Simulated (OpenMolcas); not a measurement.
Multiconfigurational calculation for Pt⁵⁺

Pt⁵⁺. Computed at this level: state-averaged SS-CASPT2, IPEA shift 0.25, imaginary shift 0.1 hartree, closed shells 5s 5p correlated, active space 5 electrons in the shell 5d, basis ANO-RCC-VDZ, DKH2 scalar Hamiltonian, spin-orbit coupling by RASSI with atomic mean-field integrals (OpenMolcas).

**Key numbers**

```
                                 quantity                                                                  value
                                  outcome                                                              converged
                             lowest level                                                              5d⁵ ⁶S₅/₂
                      first excited level                        5d⁵ J = 5/2 (even, mixed, level 2), 21,106 cm⁻¹
      energy of the lowest spin-free term                                                   −18390.35840 hartree
    energy of the lowest spin-orbit level                                                   −18390.38767 hartree
                CASPT2 correlation energy                                                        −0.0547 hartree
largest spread among components of a term                                                              54.6 cm⁻¹
                  lowest reference weight                                                                  0.985
                                 hardware  1 thread of Arm Neoverse V1, 112 GiB of memory available, shared host
                                wall time                                                                  5.7 s
```

**Remarks**

The components of ²I, which symmetry makes degenerate, are split by 55 cm⁻¹ in CASPT2. This is an artefact; the levels of such states rest on averages and are uncertain by about as much. The run is of multi-state type; this report uses its single-state energies. Limits: small basis contracted for the neutral atom, rough for a high charge; only configurations of the active space are included; spin-free states above about 53,000 cm⁻¹ are left out of the spin-orbit step.

**The input**
```
&GATEWAY
Coord
1

Pt 0.0 0.0 0.0
Basis=ANO-RCC-VDZ
Group=XYZ
NoMove
AngMom=0.0 0.0 0.0
AMFI
&SEWARD
&RASSCF
FileOrb=start.orb
Symmetry=1
Spin=6
nActEl=5 0 0
Inactive=15 19
Ras2=5 0
CIRoot=1 1 1
SDav=1
CIMx=300
Iter=120 100
PrWF=0.3
OrbListing=Nothing
MaxOrb=0
Atom
>>> COPY $Project.JobIph JOB001
&RASSCF
FileOrb=start.orb
Symmetry=1
Spin=4
nActEl=5 0 0
Inactive=15 19
Ras2=5 0
CIRoot=24 24 1
SDav=24
CIMx=300
Iter=120 100
PrWF=0.3
OrbListing=Nothing
MaxOrb=0
Atom
>>> COPY $Project.JobIph JOB002
&RASSCF
FileOrb=start.orb
Symmetry=1
Spin=2
nActEl=5 0 0
Inactive=15 19
Ras2=5 0
CIRoot=75 75 1
SDav=75
CIMx=300
Iter=120 100
PrWF=0.3
OrbListing=Nothing
MaxOrb=0
Atom
>>> COPY $Project.JobIph JOB003
&RASSI
NrOfJobIphs=3 1 24 25
1
1 2 3 4 5 6 7 8 9 10 11 12 13 14 15 16 17 18 19 20 21 22 23 24
1 2 3 4 5 6 7 8 9 10 11 12 13 14 15 16 17 18 19 20 21 22 23 24 25
IphNames
JOB001
JOB002
JOB003
EJob
SpinOrbit
DIPRint=1.0
SOCoupling=1000.0
Subsets=2
MEES
Property=10
'ANGMOM' 1 'ANGMOM' 2 'ANGMOM' 3 'MLTPL  1' 1 'MLTPL  1' 2 'MLTPL  1' 3
'AMFI' 1 'AMFI' 2 'AMFI' 3 'MLTPL  2' 6
SOProperty=3
'ANGMOM' 1 'ANGMOM' 2 'ANGMOM' 3
>>> COPY JOB001 $Project.JobIph
&CASPT2
Multistate=1 1
Frozen=14 16
IPEA=0.25
Imaginary=0.1
MaxIter=60
WThr=0.0 0.3 0.05
PrWF=0.5
NoMix
>>> COPY JOB002 $Project.JobIph
&CASPT2
Multistate=24 1 2 3 4 5 6 7 8 9 10 11 12 13 14 15 16 17 18 19 20 21 22
23 24
Frozen=14 16
IPEA=0.25
Imaginary=0.1
MaxIter=60
WThr=0.0 0.3 0.05
PrWF=0.5
NoMix
>>> COPY JOB003 $Project.JobIph
&CASPT2
Multistate=25 1 2 3 4 5 6 7 8 9 10 11 12 13 14 15 16 17 18 19 20 21 22
23 24 25
Frozen=14 16
IPEA=0.25
Imaginary=0.1
MaxIter=60
WThr=0.0 0.3 0.05
PrWF=0.5
NoMix
```

The file start.orb holds starting orbitals from an earlier step. A driver script formed the levels outside the program, from RASSI's spin-orbit matrix and the CASPT2 energies (for multi-state variants, the effective Hamiltonian), averaged over the components of each term or state. The log and the time are those of the CASPT2 step.

Run as:
```bash
OMP_NUM_THREADS=1 MOLCAS_MEM=2252 MOLCAS_PROJECT=a pymolcas a.inp > a.log  # once for each step of the input, in one work folder
```

**Log (extracts)**
```
--- CASPT2 ---
Orbital specifications:
      -----------------------

      Symmetry species                           1   2
                                                ag  au
      Frozen orbitals                           14  16
      Inactive orbitals                          1   3
      Active orbitals                            5   0
      Secondary orbitals                         7   6
      Deleted orbitals                           0   0
      Number of basis functions                 27  25
Type of calculation                        SS-CASPT2
      Fock operator                              state-specific
      IPEA shift                                 0.25
      Real shift                                 0.00
      Imaginary shift                            0.10
      The input orbitals will be transformed to quasi-canonical
Reference energy:      -18390.3036777659
      E2 (Non-variational):      -0.0547026207
      Shift correction:          -0.0000160670
      E2 (Variational):          -0.0547186877
      Total energy:          -18390.3583964537
      Residual norm:              0.0000000189
      Reference weight:           0.99114
      Contributions to the CASPT2 correlation energy
      Active & Virtual Only:         -0.0043296623
      One Inactive Excited:          -0.0149151985
      Two Inactive Excited:          -0.0354577599
::    CASPT2 Root  1     Total energy: -18390.35839645
--- CASPT2 ---
Orbital specifications:
      -----------------------

      Symmetry species                           1   2
                                                ag  au
      Frozen orbitals                           14  16
      Inactive orbitals                          1   3
      Active orbitals                            5   0
      Secondary orbitals                         7   6
      Deleted orbitals                           0   0
      Number of basis functions                 27  25
Type of calculation                        MS-CASPT2
      Fock operator                              state-specific
      IPEA shift                                 0.25
      Real shift                                 0.00
      Imaginary shift                            0.10
      The input orbitals will be transformed to quasi-canonical
Reference energy:      -18390.1665989613
      E2 (Non-variational):      -0.0560557364
      Shift correction:          -0.0000230063
      E2 (Variational):          -0.0560787427
      Total energy:          -18390.2226777040
      Residual norm:              0.0000005268
      Reference weight:           0.99030
      Contributions to the CASPT2 correlation energy
      Active & Virtual Only:         -0.0060933957
      One Inactive Excited:          -0.0151645428
      Two Inactive Excited:          -0.0347977978
Reference energy:      -18390.1665989613
      E2 (Non-variational):      -0.0560195035
      Shift correction:          -0.0000223354
      E2 (Variational):          -0.0560418390
      Total energy:          -18390.2226408003
      Residual norm:              0.0000005329
      Reference weight:           0.99034
      Contributions to the CASPT2 correlation energy
      Active & Virtual Only:         -0.0060760159
      One Inactive Excited:          -0.0151554848
      Two Inactive Excited:          -0.0347880028
::    CASPT2 Root  1     Total energy: -18390.22267770
::    CASPT2 Root  2     Total energy: -18390.22264080
::    CASPT2 Root  3     Total energy: -18390.22264678
::    CASPT2 Root  4     Total energy: -18390.22268519
::    CASPT2 Root  5     Total energy: -18390.22267452
::    CASPT2 Root  6     Total energy: -18390.22268143
::    CASPT2 Root  7     Total energy: -18390.22266453
::    CASPT2 Root  8     Total energy: -18390.22267221
::    CASPT2 Root  9     Total energy: -18390.22270911
::    CASPT2 Root 10     Total energy: -18390.21530755
::    CASPT2 Root 11     Total energy: -18390.21537441
::    CASPT2 Root 12     Total energy: -18390.21530685
::    CASPT2 Root 13     Total energy: -18390.20128728
::    CASPT2 Root 14     Total energy: -18390.20127892
::    CASPT2 Root 15     Total energy: -18390.20127940
::    CASPT2 Root 16     Total energy: -18390.20127247
::    CASPT2 Root 17     Total energy: -18390.20128054
::    CASPT2 Root 18     Total energy: -18390.14444138
::    CASPT2 Root 19     Total energy: -18390.14445440
::    CASPT2 Root 20     Total energy: -18390.14438680
::    CASPT2 Root 21     Total energy: -18390.14442366
::    CASPT2 Root 22     Total energy: -18390.14438874
::    CASPT2 Root 23     Total energy: -18390.14441440
::    CASPT2 Root 24     Total energy: -18390.14439507
::    MS-CASPT2 Root  1     Total energy: -18390.22285103
::    MS-CASPT2 Root  2     Total energy: -18390.22277407
::    MS-CASPT2 Root  3     Total energy: -18390.22274125
::    MS-CASPT2 Root  4     Total energy: -18390.22271120
::    MS-CASPT2 Root  5     Total energy: -18390.22267035
::    MS-CASPT2 Root  6     Total energy: -18390.22263495
--- CASPT2 ---
Orbital specifications:
      -----------------------

      Symmetry species                           1   2
                                                ag  au
      Frozen orbitals                           14  16
      Inactive orbitals                          1   3
      Active orbitals                            5   0
      Secondary orbitals                         7   6
      Deleted orbitals                           0   0
      Number of basis functions                 27  25
Type of calculation                        MS-CASPT2
      Fock operator                              state-specific
      IPEA shift                                 0.25
      Real shift                                 0.00
      Imaginary shift                            0.10
      The input orbitals will be transformed to quasi-canonical
Reference energy:      -18390.1067915140
      E2 (Non-variational):      -0.0498373777
      Shift correction:          -0.0000155060
      E2 (Variational):          -0.0498528837
      Total energy:          -18390.1566443978
      Residual norm:              0.0000002674
      Reference weight:           0.99191
      Contributions to the CASPT2 correlation energy
      Active & Virtual Only:         -0.0057226348
      One Inactive Excited:          -0.0136115365
      Two Inactive Excited:          -0.0305032064
Reference energy:      -18390.1067915140
      E2 (Non-variational):      -0.0498363611
      Shift correction:          -0.0000153217
      E2 (Variational):          -0.0498516828
      Total energy:          -18390.1566431968
      Residual norm:              0.0000002638
      Reference weight:           0.99192
      Contributions to the CASPT2 correlation energy
      Active & Virtual Only:         -0.0057161135
      One Inactive Excited:          -0.0136165583
      Two Inactive Excited:          -0.0305036893
::    CASPT2 Root  1     Total energy: -18390.15664440
::    CASPT2 Root  2     Total energy: -18390.15664320
::    CASPT2 Root  3     Total energy: -18390.15661757
::    CASPT2 Root  4     Total energy: -18390.15658735
::    CASPT2 Root  5     Total energy: -18390.15680971
::    CASPT2 Root  6     Total energy: -18390.15657616
::    CASPT2 Root  7     Total energy: -18390.15662930
::    CASPT2 Root  8     Total energy: -18390.15661218
::    CASPT2 Root  9     Total energy: -18390.15656108
::    CASPT2 Root 10     Total energy: -18390.15668066
::    CASPT2 Root 11     Total energy: -18390.15657950
::    CASPT2 Root 12     Total energy: -18390.15665941
::    CASPT2 Root 13     Total energy: -18390.15663783
::    CASPT2 Root 14     Total energy: -18390.15438090
::    CASPT2 Root 15     Total energy: -18390.15432579
::    CASPT2 Root 16     Total energy: -18390.15425585
::    CASPT2 Root 17     Total energy: -18390.15429512
::    CASPT2 Root 18     Total energy: -18390.15430760
::    CASPT2 Root 19     Total energy: -18390.14747433
::    CASPT2 Root 20     Total energy: -18390.14753945
::    CASPT2 Root 21     Total energy: -18390.14749441
::    CASPT2 Root 22     Total energy: -18390.14744568
::    CASPT2 Root 23     Total energy: -18390.14745152
::    CASPT2 Root 24     Total energy: -18390.14753642
::    CASPT2 Root 25     Total energy: -18390.14732618
::    MS-CASPT2 Root  1     Total energy: -18390.15708331
::    MS-CASPT2 Root  2     Total energy: -18390.15689490
::    MS-CASPT2 Root  3     Total energy: -18390.15684556
::    MS-CASPT2 Root  4     Total energy: -18390.15678228
::    MS-CASPT2 Root  5     Total energy: -18390.15674720
```

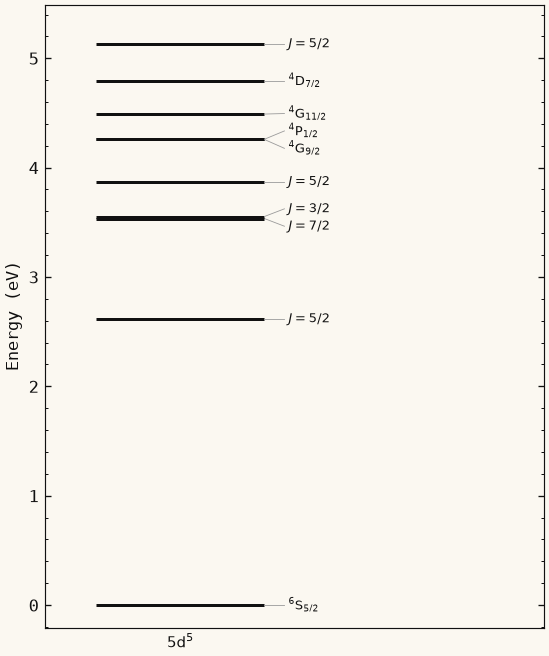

Fig. 1: Level diagram of Pt VI (Pt⁵⁺). The lowest level is 5d⁵ ⁶S₅/₂. The first excited level, 5d⁵ J = 5/2 (even, mixed, level 2), lies at 2.62 eV. All levels drawn have even parity, so no electric dipole line joins them. The leading LS term holds 62 % of a level on average, 80 % of the ground level. The ground level has g = 1.908. Spin-orbit coupling puts the ground level 0.797 eV below the lowest spin-free term.

```csv
Configuration,Level,E (eV),Landé g
5d⁵,⁶S₅/₂,0,1.908
5d⁵,"J = 5/2 (even, mixed)",2.617,1.067
5d⁵,"J = 7/2 (even, mixed)",3.534,1.118
5d⁵,"J = 3/2 (even, mixed)",3.553,1.419
5d⁵,"J = 5/2 (even, mixed)",3.872,1.101
5d⁵,⁴G₉/₂,4.257,1.187
5d⁵,⁴P₁/₂,4.259,1.745
5d⁵,⁴G₁₁/₂,4.490,1.273
5d⁵,⁴D₇/₂,4.794,1.281
5d⁵,"J = 5/2 (even, mixed)",5.131,1.246
```
